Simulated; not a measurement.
# V_P (+2) in a 54-atom cell of BP (F-43m), part 2 of 2

Aim: the structure, spin and electronic states of V_P in BP (F-43m) with charge +2. The model is a cell of 54 host atoms with 1 P taken out.

Plane-wave PAW DFT, r2SCAN; relaxation and single points of a defect supercell at fixed charge in a uniform background.

So far: Set-up; Geometry, r2SCAN.

## 2. Geometry, r2SCAN (continued)

Level of this step: plane-wave PAW DFT, r2SCAN; relaxation of all atoms of a defect supercell at fixed charge in a uniform background; PAW set soft_1.

Relaxation path:

| step | energy less that of the first step (eV) | largest force component (eV/Å) |
| --- | --- | --- |
| 1 | 0.0000 | 1.9454 |
| 2 | -1.7138 | 1.0468 |
| 3 | -2.3589 | 0.6241 |
| 4 | -2.4325 | 0.1237 |
| 5 | -2.4379 | 0.0179 |
| 6 | -2.4379 | 0.0179 |

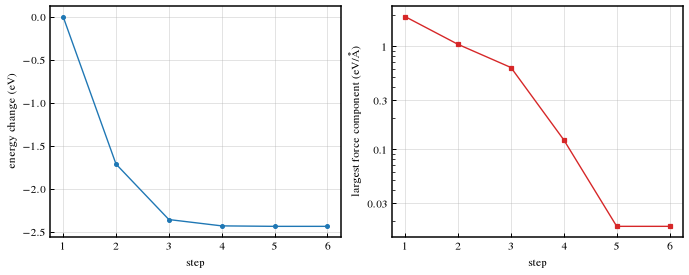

Energy and largest force along the relaxation.

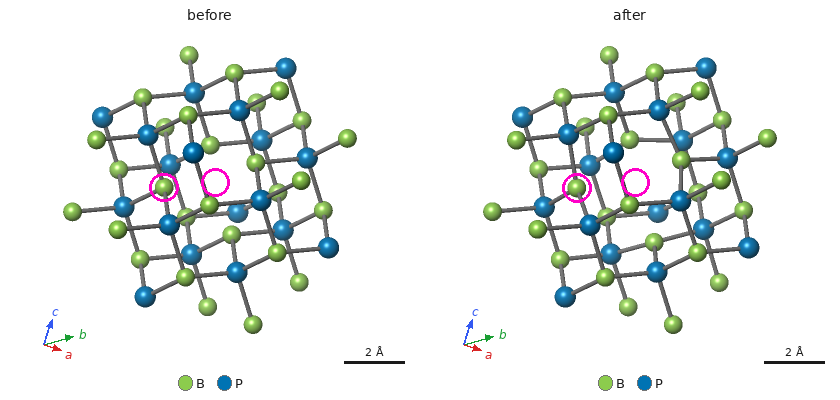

Before and after: the atoms that start within 5 Å of the centre. B28, which moves most, is ringed if it is among them. A ring with no atom in it marks the empty centre.

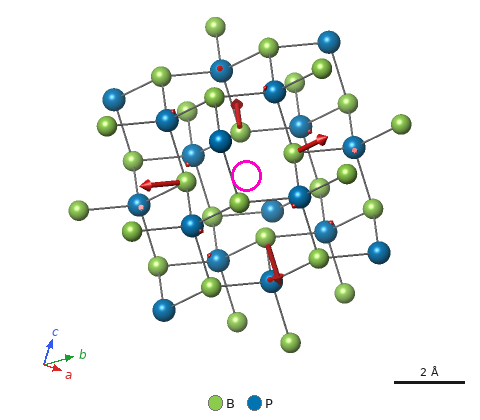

Displacements in the relaxation from the typed sites near the centre, exaggerated, the mean shift taken out; the longest in the cell stands for 0.29 Å. A ring marks the centre wherever it is empty.

The atoms that moved most (Å, from the sites as typed, ahead of the random displacement, the mean shift of all atoms taken out):

| atom | dx | dy | dz | length |
| --- | --- | --- | --- | --- |
| B28 | -0.164 | 0.166 | -0.164 | 0.285 |
| B32 | -0.165 | -0.163 | 0.166 | 0.285 |
| B16 | 0.163 | -0.162 | -0.162 | 0.281 |
| B34 | 0.151 | 0.152 | 0.152 | 0.263 |
| P25 | -0.001 | 0.027 | 0.002 | 0.027 |
| P45 | -0.027 | 0.001 | 0.000 | 0.027 |
| P21 | -0.001 | 0.001 | 0.027 | 0.027 |
| P6 | 0.026 | 0.001 | 0.001 | 0.026 |

The largest force component ends at 0.0179 eV/Å, within the tolerance of 0.02 eV/Å. The energy fell by 2.44 eV, counted from the randomly displaced start.

Neighbours of the ideal centre at the end:

| atom | distance (Å) |
| --- | --- |
| B34 | 2.233 |
| B32 | 2.242 |
| B16 | 2.244 |
| B28 | 2.252 |
| P8 | 3.199 |
| P13 | 3.202 |
| P45 | 3.202 |
| P4 | 3.204 |
| P51 | 3.206 |
| P25 | 3.207 |
| P15 | 3.208 |
| P47 | 3.211 |
| P21 | 3.211 |
| P27 | 3.212 |
| P6 | 3.213 |
| P11 | 3.213 |

## 3. Single point on the relaxed structure

This run also reports how far each state near the gap is spread, and the spin density at the nuclei.

Input file qp2_M1.point/input.yaml:

```yaml
crystal:
  checkpoint: "../qp2_M1.relax.run"
  host: checkpoint
total_charge: 2
basis:
  ecutwfc: 500
  xc_grid: 2
hamiltonian:
  xc: r2scan
  pseudopotentials: { kind: paw, paw: { folder: soft_1 } }
kpoints:
  mp_grid: { grid: [2, 2, 2], shift: [0.5, 0.5, 0.5] }
magnetization:
  spin_polarized: true
  initial_magnetization: 1
  spin_locking: { lock_magnetization: hard }
scf:
  occupations: { method: fixed }
  max_iter: 60
output:
  forces: true
  eigenvalues: true
  charged_corrections:
    epsilon: 9.31
    static_epsilon: 9.42
    defect_position: [0.25, 0.583333, 0.583333]
  eigenstates: { localisation: true }
  populations: true
  efg: {}
checkpoint:
  read: "../qp2_M1.relax.run"
  write: "../qp2_M1.point.run"
  compress: false
  write_wavefunctions: false
  write_every: 100000
```

Command:

```console
> dft run input.yaml --threads 4 --pin off --max-ram 7536MiB --backend cpu --events-out ev --progress --plain --runs-dir out
```

Numbers of over 12 decimals in the logs are rounded to 6 here.

What it wrote:

```text
[...]
crystal.checkpoint: the structure is that of <dir>, a `relax` run, at its step 6: its result, under r2scan at a charge of 2 e; 53 atoms read, 0 with a starting moment; crystal.structure_sha256 for this input is
[...]
Crystal: 53 atoms, lattice volume = 630.129 Å³
Basis set: ecut = 500 eV, 16049 PW (Γ), exchange–correlation on 144×144×144 points (8 copies of the dense FFT grid, shifted against one another)
Bands: 158, of which v1, the nominal top of the filled ones, is band 105 counted from 1 (104 counted from 0)
Symmetry: 1 space group operations
[...]
k-points: 4 of 8 (time reversal used)
[...]
Stability of the state it starts from, as read at its close in the collinear treatment: not read, because the mixer in use, unlike msr1, does not test its closes by its own steps (another_mixer); its run was given moments
Starting moments: Σ|m| = 1 μB on 53 of 53 sites; this step starts from the density that it was given
[...]
SCF iter   1: F=—  HF=-24003.837673 eV  |F-HF|=—  |Δ(HF+E_count)|=         —  Δρ=6.91e-7 (↑6.91e-7 ↓6.85e-7)  dr2=1.52e-8  dr2_τ=4.36e-11  dr2_m=6.02e-12  M=1.000 μB ∫|m|=1.136 μB  β_m=1.20  ethr=2.31e-11  ⟨swp⟩=3.4  Hψ=2943  notcnv=0
[...]
SCF iter   2: F=-24003.837673 eV  HF=-24003.837673 eV  |F-HF|=3.90e-9  |Δ(HF+E_count)|=   3.04e-9  Δρ=5.39e-7 (↑5.39e-7 ↓5.36e-7)  dr2=9.48e-9  dr2_τ=2.58e-11  dr2_m=1.87e-12  M=1.000 μB ∫|m|=1.136 μB  ethr=7.28e-12  ⟨swp⟩=2.0  Hψ=2132  notcnv=0
SCF 1 converged in 2 iterations: F = -24003.837673 eV  dr2 = 9.48e-9
[...]
this state was not tested for a lower state beside it, because the mixer in use, unlike msr1, does not test its closes by its own steps (another_mixer; see scf.mixing.algorithm and scf.lower_state_search)
SCF converged after 2 iterations
Magnetization: 1.0000 μB (105.0000 up, 104.0000 down)
Absolute magnetization: 1.1385 μB (∫|ρ↑−ρ↓|, with the PAW one-centre terms)
[...]
Per-site moments (μB) at R_I (Å): [(0.00408803, 0.807648), (0.00196391, 0.809397), (0.00282875, 0.806124), [... 50 left out ...]
Free energy (F): -24003.837673 eV
[...]
Internal energy: -24003.837673 eV  (E = F + TS)
E sigma→0 (E₀):  -24003.837673 eV
Fermi energy:    8.380518 (↑ 8.369425, ↓ 8.380518) eV
[...]
--- Forces (eV/Å), atoms counted from 1 ---
  atom   1  B     -0.01217459     0.00577718    -0.00145353
  atom   2  P     -0.00279594     0.00249256    -0.00109858
  [... 1 atom left out ...]
  atom   4  P     -0.00037897    -0.00109241    -0.00627721
  [... 3 atoms left out ...]
  atom   8  P      0.00300622    -0.00126870    -0.00177773
  [... 4 atoms left out ...]
  atom  13  P      0.00087704    -0.00129708     0.00097002
  [... 2 atoms left out ...]
  atom  16  B      0.00723164    -0.00541816    -0.01053029
  [... 8 atoms left out ...]
  atom  25  P      0.00273408    -0.00495913    -0.00358446
  [... 2 atoms left out ...]
  atom  28  B      0.00310740    -0.00266837     0.01187367
  [... 3 atoms left out ...]
  atom  32  B      0.00727434    -0.00053795    -0.00331044
  [... 1 atom left out ...]
  atom  34  B      0.00334410    -0.00301031    -0.00287659
  [... 10 atoms left out ...]
  atom  45  P      0.00293744     0.00950496     0.01228838
  [... 5 atoms left out ...]
  atom  51  P     -0.00749176     0.01105485    -0.00021591
  [... 2 atoms left out ...]
  max |Σ_I F_I| component: 4.07e-3 eV/Å
--- PAW observables at the nuclei: V_zz in 10²¹ V/m², potentials from the cell's mean, atoms counted from 1 ---
  [... 6 lines on atoms farther from the defect left out ...]
  atom   4  P  V_zz =    +1.400911   η = 0.3594   by run symmetry: allowed
            electrostatic potential = -1494.594834 V   contact ρ = 16083.953364 e/Å³   contact ρ_s (e/Å³): all electrons -0.014486, valence -0.010424
  [... 6 lines on atoms farther from the defect left out ...]
  atom   8  P  V_zz =    +1.430886   η = 0.4116   by run symmetry: allowed
[...]
atom  13  P  V_zz =    +1.458734   η = 0.3960   by run symmetry: allowed
[...]
atom  16  B  V_zz =    +3.127975   η = 0.0199   by run symmetry: allowed
[...]
atom  25  P  V_zz =    +1.497160   η = 0.4128   by run symmetry: allowed
[...]
atom  28  B  V_zz =    +3.117225   η = 0.0111   by run symmetry: allowed
[...]
atom  32  B  V_zz =    +3.118425   η = 0.0127   by run symmetry: allowed
[...]
atom  34  B  V_zz =    +2.875142   η = 0.0189   by run symmetry: allowed
[...]
atom  45  P  V_zz =    +1.595810   η = 0.5959   by run symmetry: allowed
[...]
atom  51  P  V_zz =    +1.515153   η = 0.3909   by run symmetry: allowed
[...]
--- Charged-cell corrections in eV (Makov–Payne, q = +2.000 e, ε = 9.310 of the electrons, 9.420 with the ions) ---
[...]
E_corr1          = +1.042146  (monopole, q²α_M/2εL)
  F Makov-Payne    = n/a  (the rows are of the electrons' constant alone; dft place-levels tells what screens the charge)
[...]
--- Band table (eV; the first three rows and the last of 8) ---
[...]
[... further k-points left out ...]
--- Löwdin populations: 53 sites ---
  site symbol       q [e]    m [muB]
     0      B      3.6086     0.0059
     1      P      4.2716     0.0013
  [... 1 atom left out ...]
     3      P      4.2608    -0.0040
  [... 3 atoms left out ...]
     7      P      4.2609    -0.0041
  [... 4 atoms left out ...]
    12      P      4.2607    -0.0036
  [... 2 atoms left out ...]
    15      B      3.3761     0.1689
  [... 8 atoms left out ...]
    24      P      4.2612    -0.0062
  [... 2 atoms left out ...]
    27      B      3.3765     0.1584
  [... 3 atoms left out ...]
    31      B      3.3765     0.1598
  [... 1 atom left out ...]
    33      B      3.4002     0.2535
  [... 10 atoms left out ...]
    44      P      4.2606    -0.0051
  [... 5 atoms left out ...]
    50      P      4.2610    -0.0054
  [... 2 atoms left out ...]
  spilling = 0.008523 (of n_electrons = 209.000000)
```

Wall time 46 s (4 threads of Intel Xeon Platinum 8259CL at 2.50GHz (Skylake/Cascade Lake), shared host); peak memory 2.9 GiB; 2.8 min of CPU time.

From eigenstates.tsv, first k-point; energies on the run's zero. The participation number counts the atoms that a state is spread over, of 53; bands count from 0.

| spin | band | energy (eV) | occupation | participation | largest share on | share |
| --- | --- | --- | --- | --- | --- | --- |
| down | 98 | 7.348 | 1.00 | 44.8 | B40 | 0.03 |
| down | 99 | 7.564 | 1.00 | 47.6 | B14 | 0.03 |
| down | 100 | 7.603 | 1.00 | 47.7 | B26 | 0.03 |
| down | 101 | 7.678 | 1.00 | 44.9 | B9 | 0.04 |
| down | 102 | 8.136 | 1.00 | 11.0 | B28 | 0.15 |
| down | 103 | 8.380 | 1.00 | 45.5 | B9 | 0.04 |
| down | 104 | 8.437 | 0.00 | 45.1 | B9 | 0.04 |
| down | 105 | 10.339 | 0.00 | 8.3 | B34 | 0.32 |
| down | 106 | 10.605 | 0.00 | 16.6 | B28 | 0.17 |
| down | 107 | 10.616 | 0.00 | 17.1 | B16 | 0.20 |
| down | 108 | 10.938 | 0.00 | 37.8 | B28 | 0.08 |
| up | 99 | 7.549 | 1.00 | 47.1 | B14 | 0.03 |
| up | 100 | 7.562 | 1.00 | 47.2 | B26 | 0.04 |
| up | 101 | 7.617 | 1.00 | 15.7 | B28 | 0.12 |
| up | 102 | 7.662 | 1.00 | 40.0 | B34 | 0.07 |
| up | 103 | 8.349 | 1.00 | 44.8 | B9 | 0.04 |
| up | 104 | 8.369 | 1.00 | 44.6 | B9 | 0.04 |
| up | 105 | 9.838 | 0.00 | 6.5 | B34 | 0.37 |
| up | 106 | 10.313 | 0.00 | 9.1 | B16 | 0.29 |
| up | 107 | 10.318 | 0.00 | 9.1 | B28 | 0.23 |
| up | 108 | 10.876 | 0.00 | 48.6 | B16 | 0.04 |
| up | 109 | 10.882 | 0.00 | 48.9 | B28 | 0.04 |

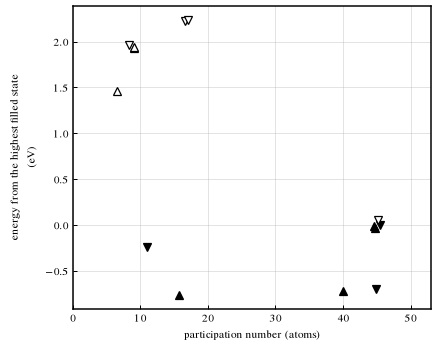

States next to the filling edge at the first k-point: energy against spread. Filled marks are occupied, open marks empty; triangles up and down are the spins.

Under r2SCAN at the first k-point of a 2×2×2 shifted mesh, the highest filled state is spin down, spread over 46 of 53 atoms, and the lowest empty one, 0.06 eV above it, is spin down, spread over 45 of 53 atoms.

Valence electrons by atom (Löwdin), nearest atoms first, with the excess over far atoms of the same element, which can also hold differences between inequivalent host sites (the log counts sites from 0):

| atom | distance from the centre (Å) | electrons | excess |
| --- | --- | --- | --- |
| B34 | 2.23 | 3.400 | -0.188 |
| B32 | 2.24 | 3.376 | -0.212 |
| B16 | 2.24 | 3.376 | -0.212 |
| B28 | 2.25 | 3.376 | -0.212 |
| P8 | 3.20 | 4.261 | -0.008 |
| P13 | 3.20 | 4.261 | -0.009 |
| P45 | 3.20 | 4.261 | -0.009 |
| P4 | 3.20 | 4.261 | -0.008 |

The largest moments in the atoms' spheres: B34 0.08, B16 0.06, B32 0.05, B28 0.05, B9 0.01, B24 0.01 μB.

Contact couplings A = (2/3) μ0 ge μB gN μN ρs / (2S h), for each element's most abundant magnetic isotope:

| atom | isotope | distance from the centre (Å) | contact spin density (e/Å³) | A (MHz) |
| --- | --- | --- | --- | --- |
| B34 | 11B | 2.23 | 0.204 | 43.3 |
| B16 | 11B | 2.24 | 0.188 | 39.9 |
| B32 | 11B | 2.24 | 0.174 | 37.0 |
| B28 | 11B | 2.25 | 0.172 | 36.6 |
| B52 | 11B | 4.94 | 0.0772 | 16.4 |
| B30 | 11B | 4.94 | 0.0769 | 16.4 |
| B22 | 11B | 4.95 | 0.0769 | 16.3 |
| P15 | 31P | 3.21 | -0.0568 | -15.3 |
| P11 | 31P | 3.21 | -0.0564 | -15.1 |
| P27 | 31P | 3.21 | -0.0539 | -14.5 |

From the caveats of place-levels on the r2SCAN run of this state at a 2×2×2 shifted mesh, each cut to its opening words:

- charge +2 (1 μB): it parts from the run at its places by a charge that spreads by about 1.4 Å along one vector (1.4 Å or more is wide), by its potential at epsilon 9.31, taken [...]
- charge +2 (1 μB): a band-filling correction moves a carrier to the host's band edge, which changes its energy by -0.633 eV
- charge +2 (1 μB): its alignment with the host at atomic sites is doubtful: the mean over the far sites moves by -0.2511 eV from their farther parts to their nearer, more than [...]
- charge +2 (1 μB): flagged: stability check not made

## 4. What came out

```
charge                                                                 : +2
total moment                                                           : 1.00 μB, locked in the input
energy gained in the first finished relaxation of this state as set up : 2.44 eV, from the randomly displaced start
largest displacement from the ideal sites                              : 0.29 Å
atoms nearest to the centre                                            : B 2.23, B 2.24, B 2.24, B 2.25, P 3.20, P 3.20, P 3.20, P 3.20, P 3.21, P 3.21, P 3.21, P 3.21, P 3.21, P 3.21 Å
highest filled state at the first k-point                              : spin down, spread over 46 of 53 atoms
lowest empty state at the first k-point                                : 0.06 eV above it, spin down, spread over 45 of 53 atoms
```

**Reading.** At charge +2 the cell relaxes by 2.44 eV from its start (a figure that depends in part on that start) in its first finished relaxation; after the last one (r2SCAN) atoms stand up to 0.29 Å from the ideal sites; at the first k-point the highest filled state is spread over 46 of 53 atoms and the lowest empty one lies 0.06 eV above it. place-levels (r2SCAN) holds charge +2 at 1 μB, and puts (+3/+2) at -0.03 eV (with band filling) (no change of the lowest state) and (+2/+1) at -0.17 eV (with band filling) (no change of the lowest state) above the valence top, with a gap of 1.41 eV. The energy fell by 2.438 eV from the randomly displaced start; against the sites as typed, B28 ends farthest off, by 0.29 Å, once the mean shift is taken out. Against a neutral run at the same places, place-levels reads the difference in charge as wide (1.41 Å where it is widest against the cell, wide from 1.36 Å); the carrier so read can be that of either run. Under r2SCAN at a 2×2×2 shifted mesh, the place-levels run that reads this state adds a band-filling term of -0.63 eV, which it does where it finds carriers beyond a band edge of the host. Under r2SCAN the spin or a carrier reads as spread out; as far as it is, those hyperfine couplings shrink as the cell grows and aren't those of a centre alone. What this leaves open: r2SCAN makes the gap too small and tends to spread out bound carriers.

[Logs are printed without paths, hosts, clocks, repeated set-up lines and the standing remarks that a program may print on its own settings, such as how far it seeks lower states.]

[Hosts, paths, dates, database ids (printed as entryN), source tags and the programs' standing remarks are cut or masked in the printed files.]

[A defect's name tells the site on which it was built; relaxed atoms can leave that site.]

[For some hosts the program warned that the k-mesh of the response run may be too coarse for force constants and the static dielectric constant; such warnings are not shown here.]
